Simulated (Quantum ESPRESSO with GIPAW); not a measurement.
# Octahedral tilting in SrHfO3 seen by 17O

Starting from the cubic perovskite, neighbouring octahedra are turned by θ about [001] in opposite senses, in all three directions (tilt system a⁰a⁰c⁻). The cell and the cations are held, so the in-plane bonds lengthen as 1/cos θ. GIPAW with PBEsol and plane-wave PAW files from pslibrary 1.0.0 recipes (Hf spn, Sr spn, O n), cutoffs 55 and 330 Ry, a 5×5×5 mesh in every shielding run (Quantum ESPRESSO with GIPAW, a patched development version), without spin-orbit coupling. The atoms are held where the series puts them. The cells were built for this series from an entry of the Crystallography Open Database, taken as a prototype, and need not be stable phases. The shielding is averaged over all O atoms of the cell.

One member of the series, SrHfO3 (I4/mcm) at 6 °, as used in the shielding run:

```xyz
10
Lattice="0.0000 4.0900 4.0900 4.0900 0.0000 4.0900 4.0900 4.0900 0.0000" Properties=species:S:1:pos:R:3 pbc="T T T"
Hf    0.0000    0.0000    0.0000
Hf    4.0900    4.0900    4.0900
Sr    2.0450    2.0450    2.0450
Sr    6.1350    6.1350    6.1350
O     2.0450    4.3049    4.0900
O     3.8751    2.0450    4.0900
O     4.0900    4.0900    2.0450
O     6.1350    3.8751    4.0900
O     4.3049    6.1350    4.0900
O     4.0900    4.0900    6.1350
```

```
angle θ (°)  θ² (deg²)  shortest bond, mean over sites, at O (Å)  mean σ_iso of O (ppm)
          0       0.00                                    2.0450                 -79.34
        1.5       2.25                                    2.0455                 -79.37
          3       9.00                                    2.0469                 -79.50
        4.5      20.25                                    2.0492                 -79.76
          6      36.00                                    2.0525                 -80.21
        7.5      56.25                                    2.0568                 -80.93
          9      81.00                                    2.0620                 -82.02
       10.5     110.25                                    2.0682                      ?
         12     144.00                                    2.0755                 -85.78
```

**Task.** Fit mean σ_iso of O against x, the square of the angle in deg²; judge whether a straight line is enough, and predict the withheld row (x = 110.25 deg²).

1. The 8 known rows give Σx = 348.75, Σy = -646.91, Σx² = 32253.1875 and Σxy = -28945.0350.

2. Slope b = (nΣxy − ΣxΣy)/(nΣx² − (Σx)²) = -0.043625 and intercept a = (Σy − bΣx)/n = -78.9620 ppm.

3. Residuals y − a − bx, in the order of the table: -0.38, -0.31, -0.15, +0.09, +0.32, +0.49, +0.48, -0.54 ppm; r.m.s. 0.37 ppm, R² = 0.967. They bend, and a quadratic term takes most of them away: y = -79.327733 − 0.01801406 x − 1.86206e-4 x², r.m.s. 0.0075 ppm.

4. At x = 110.25 deg², inside the fitted range, the line gives -83.77 ppm and the parabola -83.58 ppm.

5. The run gives -83.59 ppm. The line misses by -0.18 ppm, the parabola by +0.01 ppm; that is within twice the r.m.s. of the parabola. Verdict: a line is not enough; the parabola both fits and predicts better.

Between neighbouring rows of the full table the slope is -0.13 ppm for 10 deg² of θ² at the low end and -0.65 at the high end. Turning by −θ gives the same structure shifted by one cell, so a mean over an element is even in θ: hence the fit against θ². The macroscopic shape term is left out. It is common to all sites of a cell; for a sphere, judged roughly from the xx and yy parts of the valence susceptibility, it lies between 6.5 and 7.0 ppm in these runs.

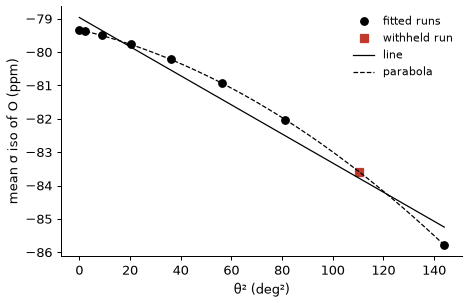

mean σ_iso of O against θ².

Measured cost of this study's runs, whether or not they are used above (PBEsol, SrHfO3, 10 atoms, cutoff 55 Ry), on shared hosts:

| program | run | k-mesh | hardware | runs | wall time |
| --- | --- | --- | --- | --- | --- |
| Quantum ESPRESSO's pw.x | SCF | 4×4×4 | 4 MPI ranks of AMD EPYC (Zen 3) | 1 | 4.9 min |
| Quantum ESPRESSO's pw.x | SCF | 5×5×5 | 4 MPI ranks of AMD EPYC (Zen 3) | 1 | 6 min |
| Quantum ESPRESSO's gipaw.x | NMR shieldings | 5×5×5 | 4 MPI ranks of AMD EPYC (Zen 3) | 1 | 41 min |
| Quantum ESPRESSO's pw.x | SCF | 4×4×4 | 4 MPI ranks of Arm Neoverse V1 | 8 | 1.9 to 3.2 min each |
| Quantum ESPRESSO's pw.x | SCF | 5×5×5 | 4 MPI ranks of Arm Neoverse V1 | 8 | 2.5 to 5 min each |
| Quantum ESPRESSO's gipaw.x | NMR shieldings | 5×5×5 | 4 MPI ranks of Arm Neoverse V1 | 8 | 14 to 27 min each |

Each time is that of one step. Some steps read the files of earlier runs, which need not all be listed here.

[Logs are printed without paths, hosts, clocks, repeated set-up lines and the standing remarks that a program may print on its own settings, such as how far it seeks lower states.]

[Hosts, paths, dates, database ids (printed as entryN), source tags and the programs' standing remarks are cut or masked in the printed files.]

[This study's Quantum ESPRESSO runs used a patched development version (8.0dev).]
